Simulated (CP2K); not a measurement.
# PM6 run of NClO (nitrosyl chloride)

Aim: the vertical ionisation energy of NClO (nitrosyl chloride) at PM6, from 2 runs. 

Program for the calculation: CP2K 2026.2.

7 further runs of the same task are left out: 7 that didn't finish.

**Experimental background.**

NIST CCCBDB quotes, for the gas: dipole moment 1.9 D.

The results are compared with them further down.

**1. The system as given**

NClO: 3 atoms, total charge 0, spin state singlet. SMILES: `O=NCl`. The shape is that of a PBE0-D4/def2-TZVP optimisation.

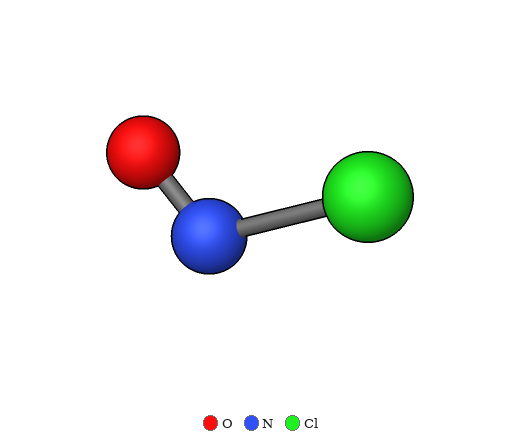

Viewed from a chosen angle; oxygen red, nitrogen blue, chlorine green.

**2. The energy at PM6**

Contents of run.inp:

```
&GLOBAL
  PROJECT run
  RUN_TYPE ENERGY
  PRINT_LEVEL MEDIUM
&END GLOBAL

&FORCE_EVAL
  METHOD QS
  &DFT
    &QS
      METHOD PM6
      EPS_DEFAULT 1.0E-10
      &SE
        &COULOMB
          CUTOFF [angstrom] 50
          RC_RANGE [angstrom] 0
        &END COULOMB
        &EXCHANGE
          CUTOFF [angstrom] 50
          RC_RANGE [angstrom] 0
        &END EXCHANGE
      &END SE
    &END QS
    ! no periodic images
    &POISSON
      PERIODIC NONE
      POISSON_SOLVER ANALYTIC
    &END POISSON
    &SCF
      SCF_GUESS ATOMIC
      EPS_SCF 1.0E-06
      MAX_SCF 150
      ADDED_MOS 4
      &DIAGONALIZATION
        ALGORITHM STANDARD
      &END DIAGONALIZATION
      &MIXING
        METHOD DIRECT_P_MIXING
        ALPHA 0.4
      &END MIXING
    &END SCF
    ! extra output
    &PRINT
      &MOMENTS
        PERIODIC F
        REFERENCE COM
        MAX_MOMENT 1
      &END MOMENTS
      &MO ON
        ENERGIES T
        OCCUPATION_NUMBERS T
        NDIGITS 6
        &EACH
          QS_SCF 0
        &END EACH
        ADD_LAST NUMERIC
      &END MO
      &HIRSHFELD OFF
      &END HIRSHFELD
    &END PRINT
  &END DFT
  ! structure
  &SUBSYS
    &CELL
      ABC 14.1 13.5 13
      PERIODIC NONE
    &END CELL
    &COORD
      UNIT bohr
      O      1.8898773    -0.6393510     0.9710925
      N      0.0983602    -1.1329853    -0.0677278
      Cl    -1.9882375     1.7723741    -0.9033647
    &END COORD
    &TOPOLOGY
      &CENTER_COORDINATES
      &END CENTER_COORDINATES
    &END TOPOLOGY
  &END SUBSYS
&END FORCE_EVAL
```

Run with:

```
$ OMP_NUM_THREADS=1 cp2k.psmp run.inp > run.out
```

Log:

```text
CP2K| version string:                                       CP2K version 2026.2
[...]
 GLOBAL| Method name                                                        CP2K
[...]
 GLOBAL| Run type                                                         ENERGY
[...]
                             - Atoms:                                          3
[...]
                             - Spherical basis functions:                     17
[...]
 Number of electrons:                                                         18
[...]
     1 P_Mix/Diag. 0.40E+00    0.0     0.69400604       -23.9964474919 -2.40E+01
[...]
    17 DIIS/Diag.  0.17E-06    0.0     0.00000054       -26.5559877473 -2.14E-12
  *** SCF run converged in    17 steps ***
  Core-core repulsion energy [eV]:                            707.64647262160577
  Core Hamiltonian energy [eV]:                             -1162.24221682586335
  Two-electron integral energy [eV]:                         -536.05886415246596
  Electronic energy [eV]:                                   -1430.27164890209633
  Total energy [eV]:                                         -722.62517628049056
  Atomic reference energy [eV]:                               723.72802965287781
  Heat of formation [kcal/mol]:                                25.43240496051006
[...]
 SE_DIPOLE| Moment [Debye]         -2.24280404       1.65464403      -1.05609275
 SE_DIPOLE| Derivative [a.u.]       0.00000000       0.00000000       0.00000000
 ENERGY| Total FORCE_EVAL ( QS ) energy [hartree]            -26.555987747252395
[...]
```

Wall time 0.91 s (1 thread of Intel Xeon 6975P-C (Granite Rapids), shared host); peak memory 0.19 GiB.

**3. The doublet cation, same level**

Contents of job.inp:

```
&global
 project_name job
 run_type ENERGY
 print_level MEDIUM
&end global
&force_eval
 method QUICKSTEP
 &dft
  charge 1
  multiplicity 2
  unrestricted_kohn_sham T
  &qs
   method PM6
   eps_default 1.0E-10
   &se
    &coulomb
     cutoff [angstrom] 50
     rc_range [angstrom] 0
    &end coulomb
    &exchange
     cutoff [angstrom] 50
     rc_range [angstrom] 0
    &end exchange
   &end se
  &end qs
  &poisson
   periodic NONE
   poisson_solver ANALYTIC
  &end poisson
  &scf
   scf_guess ATOMIC
   eps_scf 1.0E-06
   max_scf 150
   added_mos 4
   &diagonalization
    algorithm STANDARD
   &end diagonalization
   &mixing
    method DIRECT_P_MIXING
    alpha 0.4
   &end mixing
  &end scf
  &print
   &moments
    periodic F
    reference COM
    max_moment 1
   &end moments
   &mo ON
    energies T
    occupation_numbers T
    ndigits 6
    &each
     qs_scf 0
    &end each
    add_last NUMERIC
   &end mo
   &hirshfeld OFF
   &end hirshfeld
  &end print
 &end dft
 &subsys
  &cell
   abc 14.1 13.5 13
   periodic NONE
  &end cell
  &coord
   UNIT bohr
   O      1.8898773    -0.6393510     0.9710925
   N      0.0983602    -1.1329853    -0.0677278
   Cl    -1.9882375     1.7723741    -0.9033647
  &end coord
  &topology
   &center_coordinates
   &end center_coordinates
  &end topology
 &end subsys
&end force_eval
```

Run with:

```
$ OMP_NUM_THREADS=1 cp2k.psmp -i job.inp -o job.out
```

Log:

```text
CP2K| version string:                                       CP2K version 2026.2
[...]
 GLOBAL| Method name                                                        CP2K
[...]
 GLOBAL| Run type                                                         ENERGY
[...]
                             - Atoms:                                          3
[...]
                             - Spherical basis functions:                     17
[...]
 Number of electrons:                                                          9
[...]
     1 P_Mix/Diag. 0.40E+00    0.0     0.37861034       -24.4078022679 -2.44E+01
[...]
    38 DIIS/Diag.  0.36E-06    0.0     0.00000067       -26.1663757888 -2.16E-12
  *** SCF run converged in    38 steps ***
  Core-core repulsion energy [eV]:                            707.64647262160577
  Core Hamiltonian energy [eV]:                             -1103.95125791039118
  Two-electron integral energy [eV]:                         -631.43702087267309
  Electronic energy [eV]:                                   -1419.66976834672778
  Total energy [eV]:                                         -712.02329572512190
  Atomic reference energy [eV]:                               723.72802965287781
  Heat of formation [kcal/mol]:                               269.91759798618671
[...]
 SE_DIPOLE| Moment [Debye]         -2.01243468       1.08382211      -0.99072720
 SE_DIPOLE| Derivative [a.u.]       0.00000000       0.00000000       0.00000000
 ENERGY| Total FORCE_EVAL ( QS ) energy [hartree]            -26.166375788843514
[...]
```

It took 0.91 s on 1 thread of Intel Xeon 6975P-C (Granite Rapids), shared host; peak memory 0.19 GiB.

**4. Summary of results**

At PM6:

```
                                          quantity           value
                        singlet NClO: total energy    -26.55599 Eh
                       singlet NClO: dipole moment          2.98 D
                         singlet NClO: HOMO energy       -10.81 eV
                         singlet NClO: LUMO energy        -2.13 eV
                       singlet NClO: HOMO–LUMO gap         8.68 eV
                   singlet NClO: heat of formation   25.4 kcal/mol
                      doublet cation: total energy    -26.16638 Eh
doublet cation: HOMO energy (highest over α and β)       -17.48 eV
 doublet cation: LUMO energy (lowest over α and β)       -10.39 eV
                 doublet cation: heat of formation  269.9 kcal/mol
vertical ionisation energy (to the doublet cation)       10.602 eV
```

In words: Removing an electron at fixed nuclei costs 10.60 eV (1023 kJ/mol). Experiment gives 1.90 D for the dipole moment (NIST CCCBDB), so the computed value is 1.08 D (57 %) too high.
